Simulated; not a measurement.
## Run report: ZnSe, single-point calculation

ZnSe (R3m, 2 atoms in the cell), computed with DFT, r2SCAN, plane waves, PAW, no spin polarisation.

The structure derives from an entry of the Crystallography Open Database. Figures and captions count atoms from 1; the log counts them from 0 in places.

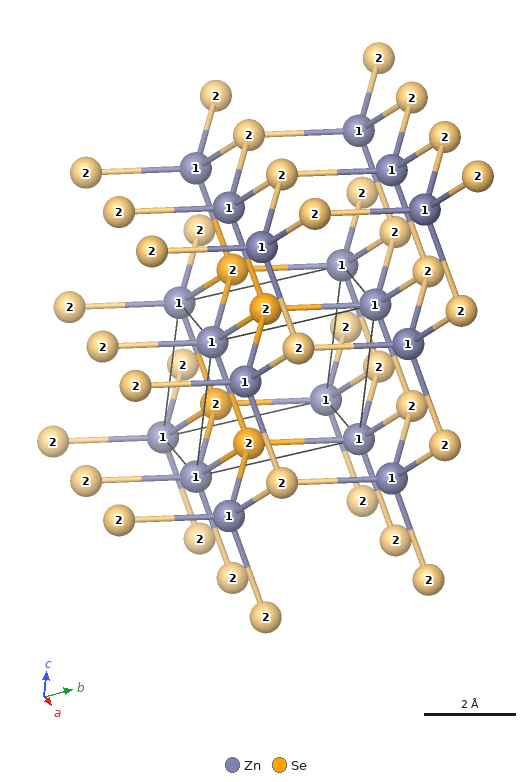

**Figure 1.** The input geometry (ball-and-stick view of the reduced cell, repeated 2 × 1 × 2, seen slightly off an axis; neighbours outside the cell are drawn fainter; atoms are numbered from 1 in the order of the input). An atom can appear more than once, as a periodic image.

### The input
```yaml
crystal:
  lattice:
    - [4.0148756521, 9.0e-10, 0.0001099634]
    - [-2.0074378253, 3.4769843082, -0.0001099634]
    - [2.0075271936, -1.1590463656, 3.2664532846]
  atoms:
    - { symbol: Zn, position: [0.0001996001, -0.0001996001, -0.0006015242] }
    - { symbol: Se, position: [0.7498003999, 0.2501996001, 0.7506015242] }
  symmetry: { detect: false }
basis:
  ecutwfc: 500
kpoints:
  mp_grid: { grid: [9, 9, 8] }
hamiltonian:
  xc: r2scan
scf:
  occupations: { method: gaussian, width: 0.02 }
  n_extra_bands: 4
output:
  forces: true
  eigenvalues: true
  stress: true
```

Machine: 2 threads of AMD EPYC (Zen 5), 32 GiB of memory available, shared host.

Command:
```bash
dft run input.yaml --threads 2 --pin off --max-ram 5120MiB --backend cpu --events-out ev --progress --plain --runs-dir out
```

### What the program printed
```
scf.n_extra_bands = 4 over 14 filled bands (N_el = 28.0): the run solves 18 bands
Engine: dft, x86_64-unknown-linux-gnu
Pseudopotentials: kind: paw
Pseudopotential: Zn, paw, valence charge 12, recommended cutoff 500 eV (meta_gga), Zn.paw
Pseudopotential: Se, paw, valence charge 16, recommended cutoff 500 eV (meta_gga), Se.paw
Functional definition: r2SCAN
  parameter k0 = 0.174
  parameter k1 = 0.065
  parameter a1 = 4.9479
  exchange = r2scan_x(k0 = k0, k1 = k1, a1 = a1)
  correlation = r2scan_c
Crystal: 2 atoms, lattice volume = 45.598 Å³
Basis set: ecut = 500 eV, 1175 PW (Γ), exchange–correlation on 120×120×120 points (64 copies of the dense FFT grid, shifted against one another)
Bands: 18, of which v1, the nominal top of the filled ones, is band 14 counted from 1 (13 counted from 0)
Symmetry: 1 space group operations
k-points: 325 of 648 (time reversal used)
Non-local potential: Zn, projectors of the file, l = 0: 2, l = 1: 2, l = 2: 3, l = 3: 1
Non-local potential: Se, projectors of the file, l = 0: 2, l = 1: 2, l = 2: 3, l = 3: 1
PAW form: soft (Blöchl's): semilocal exchange-correlation on the pseudo side does not see the compensation charge
PAW frozen core: Zn, regenerated for the run's functional (the file was generated under x = pbe(κ = 0.804, μ = 0.2195149727645171), c = pbe(β = 0.06672455060314922))
PAW frozen core: Se, regenerated for the run's functional (the file was generated under x = pbe(κ = 0.804, μ = 0.2195149727645171), c = pbe(β = 0.06672455060314922))
PAW one-centre angular grid: Zn, 590 points (default); XC on 261 of its mesh's 2673 points in the sphere
PAW one-centre angular grid: Se, 590 points (default); XC on 160 Gauss nodes
Initial density: superposition of atomic densities (neutral atoms: chi_scale 0, normalization atom), corrected by the library's trained network
Initial wavefunctions: pseudopotential atomic-orbital guess
Functional: x = r2scan, c = r2scan; τ floored in thin density (d = 2e-4 eV/Å³)
SCF iter   1: F=—  HF=-8805.502331 eV  |F-HF|=—  |Δ(HF+E_count)|=         —  Δρ=1.40e-2  dr2=4.15e-2  dr2_τ=5.58e-3  ethr=1.77e-3  ⟨swp⟩=6.0  Hψ=32186  notcnv=0
preconditioner: auto → none  [insulator: Δε(μ)=1.835 eV  Ē_g=12.722 eV  σ=0.020 eV  W_gap=1.00  n_scr=14 (ndim 8)  ℏωp=23.3 eV  f_vac=0.117  D(μ)=0.00/eV (n_scr^D=0)  ε∞_Penn≈4.4]
SCF iter   2: F=—  HF=-8805.502058 eV  |F-HF|=—  |Δ(HF+E_count)|=   2.73e-4  Δρ=3.20e-3  dr2=5.41e-3  dr2_τ=1.92e-4  ethr=1.48e-4  ⟨swp⟩=2.2  Hψ=12428  notcnv=0
SCF iter   3: F=—  HF=-8805.498520 eV  |F-HF|=—  |Δ(HF+E_count)|=   3.54e-3  Δρ=2.69e-3  dr2=1.38e-3  dr2_τ=1.16e-5  ethr=1.93e-5  ⟨swp⟩=2.0  Hψ=9750  notcnv=0
SCF iter   4: F=—  HF=-8805.498702 eV  |F-HF|=—  |Δ(HF+E_count)|=   1.82e-4  Δρ=5.38e-4  dr2=7.89e-5  dr2_τ=3.87e-6  ethr=4.92e-6  ⟨swp⟩=2.9  Hψ=11975  notcnv=0
SCF iter   5: F=—  HF=-8805.498692 eV  |F-HF|=—  |Δ(HF+E_count)|=   9.91e-6  Δρ=4.11e-5  dr2=5.09e-7  dr2_τ=1.77e-8  ethr=2.82e-7  ⟨swp⟩=2.0  Hψ=10400  notcnv=0
SCF iter   6: F=—  HF=-8805.498692 eV  |F-HF|=—  |Δ(HF+E_count)|=   3.07e-9  Δρ=3.46e-5  dr2=4.49e-7  dr2_τ=5.51e-9  ethr=3.57e-10  ⟨swp⟩=6.2  Hψ=30175  notcnv=0
SCF iter   7: F=-8805.498692 eV  HF=-8805.498692 eV  |F-HF|=7.91e-9  |Δ(HF+E_count)|=   3.95e-8  Δρ=1.11e-5  dr2=4.17e-8  dr2_τ=1.31e-10  ethr=3.57e-10  ⟨swp⟩=3.0  Hψ=21832  notcnv=0
SCF 1 converged in 7 iterations: F = -8805.498692 eV  dr2 = 4.17e-8
  greatest PAW one-centre occupation: 1.000 electrons in one spin orbital (limit 2), on the Se atom at site 1 (counted from 0), in its partial waves of l = 2
SCF converged after 7 iterations
Free energy (F): -8805.498692 eV
Harris-Foulkes:  -8805.498692 eV  (|F-HF|=7.91e-9)
Internal energy: -8805.498692 eV  (E = F + TS)
E sigma→0 (E₀):  -8805.498692 eV
Fermi energy:    7.374650 eV
--- Per-component energies (eV) ---
  E_band       = -400.307162
  E_kinetic    = 249.481560
  E_local      = -4400.648500  (includes V_loc(G=0)·N_el)
  E_nonlocal   = 22.971354
  E_hartree    = 2041.608026
  E_xc         = -222.181596
  E_vxc        = -159.216423  (∫ρ·V_xc dr)
  E_paw        = -3775.514025  (= ΣΔE_a)
  E_vpaw       = -204.176085  (= ΣTr[D̂ρ^β])
  E_aug_tail   = -0.000236  (compensation charges beyond the density's cutoff)
  E_vtau       = 8.074639  (kinetic-family band-sum trace: ∫τ·v_τ [+ j·A + Jᵃ·Aᵃ] dr)
  E_ewald      = -2719.267885
  E_core_change = -1.947389  (= ΣΔE_core)
  E_smearing   = -0.000000  (= −TS)
  E_closure    = -0.000000  (closes the sum)
  Σ components = -8805.498692   (vs F -8805.498692, Δ=0.00e0)
--- Forces (eV/Å), atoms counted from 1 ---
  atom   1  Zn     0.00000871    -0.00000483    -0.00026459
  atom   2  Se    -0.00000884     0.00000505     0.00026467
  max |Σ_I F_I| component: 2.28e-7 eV/Å
--- Stress (GPa, compression-positive) ---
       -0.296329       0.000489      -0.000128
        0.000489      -0.295764       0.000074
       -0.000128       0.000074       0.002962
  P = ⅓ Tr σ = -0.1964 GPa (-1.964 kbar)
--- Band table (eV; the first three rows and the last of 325) ---
  k-point 0: bands = ["-41.1298", "-41.1297", "-41.1291", "-41.1235", "-41.1235", "-7.2588", "-0.2451", "-0.2450", "-0.2436", "0.1549", "0.1549", "6.4332", "6.4332", "6.4541", "8.2952", "12.7469", "12.7473", "12.7915"]
  k-point 1: bands = ["-41.1297", "-41.1297", "-41.1291", "-41.1235", "-41.1235", "-7.1541", "-0.2345", "-0.2284", "-0.2284", "0.1536", "0.1536", "5.2045", "6.2791", "6.2792", "9.2103", "12.7094", "13.0090", "13.0093"]
  k-point 2: bands = ["-41.1297", "-41.1297", "-41.1290", "-41.1235", "-41.1235", "-6.8822", "-0.1913", "-0.1913", "-0.1722", "0.1552", "0.1552", "3.4254", "5.9477", "5.9478", "9.6871", "13.3870", "13.3872", "13.5356"]
  k-point 324: bands = ["-41.1297", "-41.1295", "-41.1289", "-41.1235", "-41.1235", "-6.3416", "-0.1341", "-0.1025", "0.1110", "0.1658", "0.3144", "1.5886", "4.1260", "5.0636", "11.0760", "12.4556", "14.2617", "15.4023"]
```

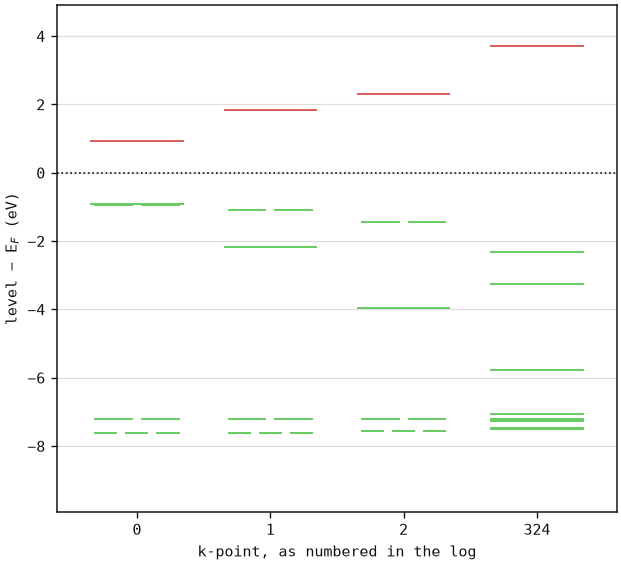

**Figure 2.** Kohn–Sham levels near the Fermi level (dotted) at the few k-points that the log prints; levels within 0.02 eV of each other stand side by side. Among these points the highest filled and lowest empty levels are 1.84 eV apart, which is the gap on the mesh.

### Key numbers

| quantity | value |
| --- | --- |
| outcome | converged |
| space group (tolerance 0.01 Å) | R3m (160) |
| electrons treated | 28 |
| free energy | −8805.4987 eV |
| Fermi energy | 7.375 eV |
| gap on the k-point mesh | 1.84 eV |
| pressure | −0.20 GPa |
| largest force (length of the vector) | under 0.001 eV/Å |
| wall time | 7.5 s (CPU time 15 s) |
| peak memory | 0.79 GiB |

### Remarks

Settings chosen away from the usual ones: crystal.symmetry set to {"detect": false}; scf.n_extra_bands set to 4.
